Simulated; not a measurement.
**Run report: Ti3Si, geometry relaxation (part 1 of 3)**

System: Ti3Si (Cmmm, 8 atoms in the cell).
Method: DFT PBEsol, scalar-relativistic, plane waves, PAW, no spin polarisation.

The structure derives from an entry of the Crystallography Open Database. It belongs to a series of runs on one base structure; here: 2 of 8 Ti sites taken by Si, cell and atoms relaxed. Figures and captions count atoms from 1; the log counts them from 0 in places.

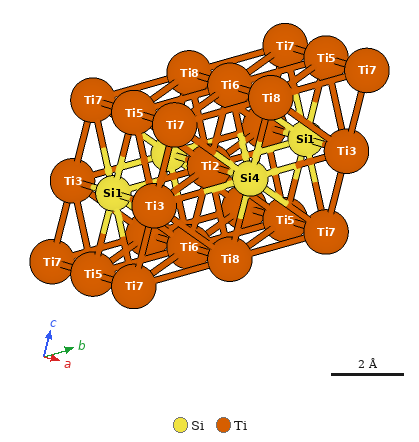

*The input geometry (ball-and-stick view of the cell of the calculation, seen slightly off an axis; atoms are numbered from 1 in the order of the input). An atom can appear more than once, as a periodic image.*

The input:
```yaml
crystal:
  lattice:
    - [0.0, 4.0015521369, -4.0015521369]
    - [4.0015521369, 4.0015521369, 0.0]
    - [4.0015521369, 0.0, -4.0015521369]
  atoms:
    - { symbol: Si, position: [0.5, 0.0, 0.5] }
    - { symbol: Ti, position: [0.5, 0.5, 0.5] }
    - { symbol: Ti, position: [0.0, 0.0, 0.5] }
    - { symbol: Si, position: [0.0, 0.5, 0.5] }
    - { symbol: Ti, position: [0.5, 0.0, 0.0] }
    - { symbol: Ti, position: [0.5, 0.5, 0.0] }
    - { symbol: Ti, position: [0.0, 0.0, 0.0] }
    - { symbol: Ti, position: [0.0, 0.5, 0.0] }
basis:
  ecutwfc: 420
kpoints:
  mp_grid: { grid: [8, 8, 8] }
hamiltonian:
  xc: pbesol
scf:
  occupations: { method: gaussian, width: 0.1 }
output:
  forces: true
  stress: true
  eigenvalues: true
relax:
  adjacent_minimum: "off"
  f_tol: 0.015
  max_steps: 60
  cell: { stress_tol: 0.15 }
```

Run as:
```bash
dft run input.yaml --threads 1 --pin off --max-ram 2560MiB --backend cpu --events-out ev --progress --plain --runs-dir out
```

The program's output:
```
Engine: dft, x86_64-unknown-linux-gnu
Pseudopotentials: kind: paw
Pseudopotential: Si, paw, valence charge 4, recommended cutoff 420 eV (normal), Si.paw
Pseudopotential: Ti, paw, valence charge 12, recommended cutoff 420 eV (normal), Ti.paw
Functional definition: PBEsol
  exchange = pbesol_x
  correlation = pbesol_c
Crystal: 8 atoms, lattice volume = 128.149 Å³
Basis set: ecut = 420 eV, 2445 PW (Γ), exchange–correlation on 80×80×80 points (8 copies of the dense FFT grid, shifted against one another)
Bands: 48, of which v1, the nominal top of the filled ones, is band 40 counted from 1 (39 counted from 0)
Symmetry: 16 space group operations
Space group: Cmmm (ITA 65), of the structure as read, at distance tolerance 5.0e-5 Å
k-points: 95 of 512
Non-local potential: Si, projectors of the file, l = 0: 2, l = 1: 2, l = 2: 2
Non-local potential: Ti, projectors of the file, l = 0: 3, l = 1: 2, l = 2: 3, l = 3: 1
PAW form: soft (Blöchl's): semilocal exchange-correlation on the pseudo side does not see the compensation charge
PAW frozen core: Si, regenerated for the run's functional, and the local potential with it (the file was generated under x = pbe(κ = 0.804, μ = 0.2195149727645171), c = pbe(β = 0.06672455060314922))
PAW frozen core: Ti, regenerated for the run's functional, and the local potential with it (the file was generated under x = pbe(κ = 0.804, μ = 0.2195149727645171), c = pbe(β = 0.06672455060314922))
PAW one-centre angular grid: Si, 110 points (default); XC on 64 Gauss nodes
PAW one-centre angular grid: Ti, 590 points (default); XC on 64 Gauss nodes
Initial density: superposition of atomic densities (neutral atoms: chi_scale 0, normalization atom), corrected by the library's trained network
Initial wavefunctions: pseudopotential atomic-orbital guess
Functional: x = pbesol(κ = 0.804, μ = 0.12345679012345678), c = pbesol(β = 0.046)
SCF iter   1: F=—  HF=-16088.995532 eV  |F-HF|=—  |Δ(HF+E_count)|=         —  Δρ=9.66e-3  dr2=1.19e-1  ethr=1.77e-3  ⟨swp⟩=6.7  Hψ=18702  notcnv=0
preconditioner: auto → Kerker (q_TF=auto, 2.522 Å⁻¹)  [metal: Δε(μ)=0.002 eV  Ē_g=3.591 eV  σ=0.100 eV  W_gap=0.01  n_scr=26 (ndim 8)  ℏωp=18.6 eV  f_vac=0.000  D(μ)=9.17/eV (n_scr^D=112)]
SCF iter   2: F=—  HF=-16088.970542 eV  |F-HF|=—  |Δ(HF+E_count)|=   2.50e-2  Δρ=4.21e-3  dr2=2.32e-2  ethr=1.49e-4  ⟨swp⟩=2.1  Hψ=6993  notcnv=0  defer=114
SCF iter   3: F=—  HF=-16088.965636 eV  |F-HF|=—  |Δ(HF+E_count)|=   4.91e-3  Δρ=8.91e-4  dr2=8.22e-4  ethr=2.91e-5  ⟨swp⟩=2.0  Hψ=5798  notcnv=0  defer=114
SCF iter   4: F=—  HF=-16088.965540 eV  |F-HF|=—  |Δ(HF+E_count)|=   9.56e-5  Δρ=1.95e-4  dr2=4.87e-5  ethr=1.03e-6  ⟨swp⟩=2.0  Hψ=5739  notcnv=0  defer=114
SCF iter   5: F=—  HF=-16088.965517 eV  |F-HF|=—  |Δ(HF+E_count)|=   2.38e-5  Δρ=4.61e-5  dr2=2.73e-6  ethr=6.08e-8  ⟨swp⟩=2.0  Hψ=6033  notcnv=0  defer=114
SCF iter   6: F=—  HF=-16088.965516 eV  |F-HF|=—  |Δ(HF+E_count)|=   5.41e-7  Δρ=1.11e-5  dr2=1.22e-7  ethr=3.41e-9  ⟨swp⟩=2.7  Hψ=8562  notcnv=0  defer=114
SCF iter   7: F=-16088.965516 eV  HF=-16088.965516 eV  |F-HF|=2.61e-9  |Δ(HF+E_count)|=   2.25e-8  Δρ=1.93e-6  dr2=4.61e-9  ethr=1.25e-10  ⟨swp⟩=9.2  Hψ=16357  notcnv=0
SCF 1 converged in 7 iterations: F = -16088.965516 eV  dr2 = 4.61e-9
  greatest PAW one-centre occupation: 0.999 electrons in one spin orbital (limit 2), on the Ti atom at site 7 (counted from 0), in its partial waves of l = 0
relax step   1: F+E_penalty+E_count = -16088.96551603 eV  Δ(F+E_penalty+E_count) = +0.000e0 eV  max|allowed force component| = 2.786e-29 eV/Å  Δτ_max = 0.0000 Å  P = -5.984 GPa  Ω = 128.149 Å³  (7 SCF iters, dr2 threshold 1.00e-7 eV, accepted)
Crystal: 8 atoms, lattice volume = 117.147 Å³
Basis set: ecut = 420 eV, 2281 PW (Γ), exchange–correlation on 80×80×80 points (8 copies of the dense FFT grid, shifted against one another)
Initial density: handed on by an earlier stage of this run
Initial wavefunctions: those handed on with the density
iter 1 solved again at ethr=3.90e-5 eV; its pass at ethr=3.10e-3 eV (dr2=3.12e-2 eV) is discarded
SCF iter   1: F=—  HF=-16089.021190 eV  |F-HF|=—  |Δ(HF+E_count)|=         —  Δρ=3.87e-3  dr2=3.10e-2  ethr=3.90e-5  ⟨swp⟩=1.2  Hψ=22256  notcnv=0
preconditioner: auto → Kerker (q_TF=auto, 2.560 Å⁻¹)  [metal: Δε(μ)=0.004 eV  Ē_g=3.748 eV  σ=0.100 eV  W_gap=0.02  n_scr=26 (ndim 8)  ℏωp=19.4 eV  f_vac=0.000  D(μ)=8.87/eV (n_scr^D=112)]
SCF iter   2: F=—  HF=-16089.019502 eV  |F-HF|=—  |Δ(HF+E_count)|=   1.69e-3  Δρ=2.18e-3  dr2=1.01e-2  ethr=3.87e-5  ⟨swp⟩=1.0  Hψ=4560  notcnv=0
SCF iter   3: F=—  HF=-16089.017915 eV  |F-HF|=—  |Δ(HF+E_count)|=   1.59e-3  Δρ=3.59e-4  dr2=2.70e-4  ethr=1.26e-5  ⟨swp⟩=2.0  Hψ=6042  notcnv=0
SCF iter   4: F=—  HF=-16089.017834 eV  |F-HF|=—  |Δ(HF+E_count)|=   8.13e-5  Δρ=7.13e-5  dr2=5.10e-6  ethr=3.38e-7  ⟨swp⟩=2.0  Hψ=6078  notcnv=0
iter 5 did not close the SCF: its close was put off for the readings that it lacked (scf_convergence_deferred on its scf_iter line)
SCF iter   5: F=-16089.017835 eV  HF=-16089.017835 eV  |F-HF|=5.03e-7  |Δ(HF+E_count)|=   1.87e-6  Δρ=2.37e-5  dr2=7.14e-7  ethr=6.38e-9  ⟨swp⟩=2.0  Hψ=6159  notcnv=0
SCF iter   6: F=-16089.017835 eV  HF=-16089.017835 eV  |F-HF|=3.40e-8  |Δ(HF+E_count)|=   1.47e-7  Δρ=6.74e-6  dr2=4.35e-8  ethr=8.92e-10  ⟨swp⟩=4.3  Hψ=19454  notcnv=0
the search or the solves at the SCF's close seem to have found levels that the self-consistency loop had missed (the run counts 2). By its estimate they hold under 1e-12 electrons; where the run keeps them, the occupations were computed again with them
SCF 2 converged in 6 iterations: F = -16089.017835 eV  dr2 = 4.35e-8
relax step   2: F+E_penalty+E_count = -16089.01783530 eV  Δ(F+E_penalty+E_count) = -5.232e-2 eV  max|allowed force component| = 2.427e-29 eV/Å  Δτ_max = 0.0000 Å  P = +5.930 GPa  Ω = 117.147 Å³  energy of the carried Pulay correction = +1.257e-3 eV  (6 SCF iters, dr2 threshold 8.00e-7 eV, accepted)
[... from here on the SCF iterations and repeated set-up lines of each step are left out, up to the last step ...]
SCF 3 converged in 6 iterations: F = -16089.107541 eV  dr2 = 2.38e-8
relax step   3: F+E_penalty+E_count = -16089.10754075 eV  Δ(F+E_penalty+E_count) = -8.971e-2 eV  max|allowed force component| = 5.860e-29 eV/Å  Δτ_max = 0.0000 Å  P = -0.315 GPa  Ω = 122.304 Å³  energy of the carried Pulay correction = +6.530e-4 eV  (6 SCF iters, dr2 threshold 8.00e-7 eV, accepted)
SCF 4 converged in 6 iterations: F = -16089.111125 eV  dr2 = 1.69e-9
relax step   4: F+E_penalty+E_count = -16089.11112546 eV  Δ(F+E_penalty+E_count) = -3.585e-3 eV  max|allowed force component| = 5.537e-29 eV/Å  Δτ_max = 0.0000 Å  P = -0.050 GPa  Ω = 122.048 Å³  energy of the carried Pulay correction = +6.818e-4 eV  (6 SCF iters, dr2 threshold 8.00e-7 eV, accepted)
SCF 5 converged in 6 iterations: F = -16089.130603 eV  dr2 = 1.76e-8
relax step   5: F+E_penalty+E_count = -16089.13060345 eV  Δ(F+E_penalty+E_count) = -1.948e-2 eV  max|allowed force component| = 4.445e-29 eV/Å  Δτ_max = 0.0000 Å  P = +0.810 GPa  Ω = 121.154 Å³  energy of the carried Pulay correction = +7.813e-4 eV  (6 SCF iters, dr2 threshold 8.00e-7 eV, accepted)
SCF 6 converged in 6 iterations: F = -16089.150845 eV  dr2 = 7.95e-8
relax step   6: F+E_penalty+E_count = -16089.15084465 eV  Δ(F+E_penalty+E_count) = -2.024e-2 eV  max|allowed force component| = 6.666e-29 eV/Å  Δτ_max = 0.0000 Å  P = +1.477 GPa  Ω = 120.395 Å³  energy of the carried Pulay correction = +8.647e-4 eV  (6 SCF iters, dr2 threshold 8.00e-7 eV, accepted)
SCF 7 converged in 6 iterations: F = -16089.165601 eV  dr2 = 1.74e-8
relax step   7: F+E_penalty+E_count = -16089.16560078 eV  Δ(F+E_penalty+E_count) = -1.476e-2 eV  max|allowed force component| = 6.508e-29 eV/Å  Δτ_max = 0.0000 Å  P = -0.069 GPa  Ω = 121.663 Å³  energy of the carried Pulay correction = +7.165e-4 eV  (6 SCF iters, dr2 threshold 8.00e-7 eV, accepted)
SCF 8 converged in 6 iterations: F = -16089.166923 eV  dr2 = 2.02e-9
relax step   8: F+E_penalty+E_count = -16089.16692301 eV  Δ(F+E_penalty+E_count) = -1.322e-3 eV  max|allowed force component| = 9.249e-29 eV/Å  Δτ_max = 0.0000 Å  P = -0.007 GPa  Ω = 121.573 Å³  energy of the carried Pulay correction = +7.261e-4 eV  (6 SCF iters, dr2 threshold 1.51e-7 eV, accepted)
SCF 9 converged in 8 iterations: F = -16089.168756 eV  dr2 = 3.24e-11
relax step   9: F+E_penalty+E_count = -16089.16875590 eV  Δ(F+E_penalty+E_count) = -1.833e-3 eV  max|allowed force component| = 6.026e-29 eV/Å  Δτ_max = 0.0000 Å  P = +0.071 GPa  Ω = 121.413 Å³  energy of the carried Pulay correction = +7.429e-4 eV  (8 SCF iters, accepted)
SCF 10 converged in 6 iterations: F = -16089.183362 eV  dr2 = 6.60e-8
relax step  10: F+E_penalty+E_count = -16089.18336156 eV  Δ(F+E_penalty+E_count) = -1.461e-2 eV  max|allowed force component| = 1.258e-28 eV/Å  Δτ_max = 0.0000 Å  P = -0.010 GPa  Ω = 121.103 Å³  energy of the carried Pulay correction = +7.735e-4 eV  (6 SCF iters, dr2 threshold 6.62e-8 eV, accepted)
SCF 11 converged in 6 iterations: F = -16089.182433 eV  dr2 = 8.71e-8
relax step  11: F+E_penalty+E_count = -16089.18243303 eV  Δ(F+E_penalty+E_count) = +9.285e-4 eV  max|allowed force component| = 9.304e-29 eV/Å  Δτ_max = 0.0000 Å  P = -0.234 GPa  Ω = 120.645 Å³  energy of the carried Pulay correction = +8.204e-4 eV  (6 SCF iters, dr2 threshold 6.76e-7 eV, rejected (line search))
SCF 12 converged in 8 iterations: F = -16089.202378 eV  dr2 = 1.27e-10
relax step  12: F+E_penalty+E_count = -16089.20237818 eV  Δ(F+E_penalty+E_count) = -1.902e-2 eV  max|allowed force component| = 1.099e-28 eV/Å  Δτ_max = 0.0000 Å  P = -1.128 GPa  Ω = 121.763 Å³  energy of the carried Pulay correction = +6.939e-4 eV  (8 SCF iters, accepted)
SCF 13 converged in 6 iterations: F = -16089.309606 eV  dr2 = 5.65e-8
relax step  13: F+E_penalty+E_count = -16089.30960611 eV  Δ(F+E_penalty+E_count) = -1.072e-1 eV  max|allowed force component| = 2.781e-29 eV/Å  Δτ_max = 0.0000 Å  P = +0.002 GPa  Ω = 120.287 Å³  energy of the carried Pulay correction = +8.610e-4 eV  (6 SCF iters, dr2 threshold 8.00e-7 eV, accepted)
SCF 14 converged in 6 iterations: F = -16089.519487 eV  dr2 = 1.81e-7
relax step  14: F+E_penalty+E_count = -16089.51948730 eV  Δ(F+E_penalty+E_count) = -2.099e-1 eV  max|allowed force component| = 1.173e-28 eV/Å  Δτ_max = 0.0000 Å  P = -0.716 GPa  Ω = 120.387 Å³  energy of the carried Pulay correction = +8.444e-4 eV  (6 SCF iters, dr2 threshold 8.00e-7 eV, accepted)
SCF 15 converged in 6 iterations: F = -16089.712508 eV  dr2 = 2.97e-7
relax step  15: F+E_penalty+E_count = -16089.71250777 eV  Δ(F+E_penalty+E_count) = -1.930e-1 eV  max|allowed force component| = 1.599e-28 eV/Å  Δτ_max = 0.0000 Å  P = -0.640 GPa  Ω = 119.685 Å³  energy of the carried Pulay correction = +9.194e-4 eV  (6 SCF iters, dr2 threshold 8.00e-7 eV, accepted)
SCF 16 converged in 6 iterations: F = -16089.838161 eV  dr2 = 1.32e-7
relax step  16: F+E_penalty+E_count = -16089.83816127 eV  Δ(F+E_penalty+E_count) = -1.257e-1 eV  max|allowed force component| = 1.070e-28 eV/Å  Δτ_max = 0.0000 Å  P = -1.112 GPa  Ω = 119.720 Å³  energy of the carried Pulay correction = +9.128e-4 eV  (6 SCF iters, dr2 threshold 8.00e-7 eV, accepted)
SCF 17 converged in 6 iterations: F = -16089.850223 eV  dr2 = 2.39e-8
relax step  17: F+E_penalty+E_count = -16089.85022347 eV  Δ(F+E_penalty+E_count) = -1.206e-2 eV  max|allowed force component| = 8.478e-29 eV/Å  Δτ_max = 0.0000 Å  P = +0.246 GPa  Ω = 118.481 Å³  energy of the carried Pulay correction = +1.057e-3 eV  (6 SCF iters, dr2 threshold 8.00e-7 eV, accepted)
SCF 18 converged in 6 iterations: F = -16089.850617 eV  dr2 = 6.50e-10
relax step  18: F+E_penalty+E_count = -16089.85061674 eV  Δ(F+E_penalty+E_count) = -3.933e-4 eV  max|allowed force component| = 9.767e-29 eV/Å  Δτ_max = 0.0000 Å  P = -0.099 GPa  Ω = 118.675 Å³  energy of the carried Pulay correction = +1.034e-3 eV  (6 SCF iters, dr2 threshold 6.23e-7 eV, accepted)
SCF 19 converged in 7 iterations: F = -16090.040945 eV  dr2 = 1.73e-10
relax step  19: F+E_penalty+E_count = -16090.04094451 eV  Δ(F+E_penalty+E_count) = -1.903e-1 eV  max|allowed force component| = 1.183e-28 eV/Å  Δτ_max = 0.0000 Å  P = +2.148 GPa  Ω = 118.675 Å³  stress off target by 5.69e0 GPa  SCF on the basis re-selected at this cell (its energy is not comparable with the rows above)  (7 SCF iters)
SCF 20 converged in 6 iterations: F = -16090.165481 eV  dr2 = 5.38e-8
relax step  20: F+E_penalty+E_count = -16090.16548144 eV  Δ(F+E_penalty+E_count) = -1.245e-1 eV  max|allowed force component| = 4.309e-29 eV/Å  Δτ_max = 0.0000 Å  P = +1.112 GPa  Ω = 119.701 Å³  energy of the carried Pulay correction = -1.090e-4 eV  (6 SCF iters, dr2 threshold 8.00e-7 eV, accepted)
SCF 21 converged in 6 iterations: F = -16090.214976 eV  dr2 = 2.78e-8
relax step  21: F+E_penalty+E_count = -16090.21497640 eV  Δ(F+E_penalty+E_count) = -4.949e-2 eV  max|allowed force component| = 9.498e-29 eV/Å  Δτ_max = 0.0000 Å  P = +0.477 GPa  Ω = 120.389 Å³  energy of the carried Pulay correction = -1.740e-4 eV  (6 SCF iters, dr2 threshold 8.00e-7 eV, accepted)
SCF 22 converged in 6 iterations: F = -16090.222860 eV  dr2 = 5.20e-9
relax step  22: F+E_penalty+E_count = -16090.22286040 eV  Δ(F+E_penalty+E_count) = -7.884e-3 eV  max|allowed force component| = 1.519e-29 eV/Å  Δτ_max = 0.0000 Å  P = -0.009 GPa  Ω = 120.847 Å³  energy of the carried Pulay correction = -2.231e-4 eV  (6 SCF iters, dr2 threshold 8.00e-7 eV, accepted)
SCF 23 converged in 6 iterations: F = -16090.223750 eV  dr2 = 3.61e-9
relax step  23: F+E_penalty+E_count = -16090.22374990 eV  Δ(F+E_penalty+E_count) = -8.895e-4 eV  max|allowed force component| = 7.359e-29 eV/Å  Δτ_max = 0.0000 Å  P = -0.219 GPa  Ω = 120.997 Å³  energy of the carried Pulay correction = -2.311e-4 eV  (6 SCF iters, dr2 threshold 4.57e-7 eV, accepted)
SCF 24 converged in 6 iterations: F = -16090.224930 eV  dr2 = 1.68e-9
relax step  24: F+E_penalty+E_count = -16090.22493013 eV  Δ(F+E_penalty+E_count) = -1.180e-3 eV  max|allowed force component| = 3.915e-29 eV/Å  Δτ_max = 0.0000 Å  P = +0.021 GPa  Ω = 120.815 Å³  energy of the carried Pulay correction = -2.129e-4 eV  (6 SCF iters, dr2 threshold 5.54e-7 eV, accepted)
SCF 25 converged in 6 iterations: F = -16090.232328 eV  dr2 = 1.16e-11
relax step  25: F+E_penalty+E_count = -16090.23232841 eV  Δ(F+E_penalty+E_count) = -7.398e-3 eV  max|allowed force component| = 6.052e-29 eV/Å  Δτ_max = 0.0000 Å  P = +0.175 GPa  Ω = 120.815 Å³  stress off target by 4.17e-1 GPa  SCF on the basis re-selected at this cell (its energy is not comparable with the rows above)  (6 SCF iters)
SCF 26 converged in 6 iterations: F = -16090.233540 eV  dr2 = 3.59e-10
relax step  26: F+E_penalty+E_count = -16090.23354018 eV  Δ(F+E_penalty+E_count) = -1.212e-3 eV  max|allowed force component| = 5.793e-29 eV/Å  Δτ_max = 0.0000 Å  P = +0.037 GPa  Ω = 120.944 Å³  energy of the carried Pulay correction = -1.758e-5 eV  (6 SCF iters, dr2 threshold 4.34e-7 eV, accepted)
iter 1 solved again at ethr=5.81e-7 eV; its pass at ethr=3.10e-3 eV (dr2=4.65e-4 eV) is discarded
```

Timing: the PBEsol cell relaxation behind this (8 atoms in its input) took 5.1 min on one thread of AMD EPYC 9R45 (Zen 5), with a peak memory of 0.76 GiB. The host was shared, and the program was a development build.
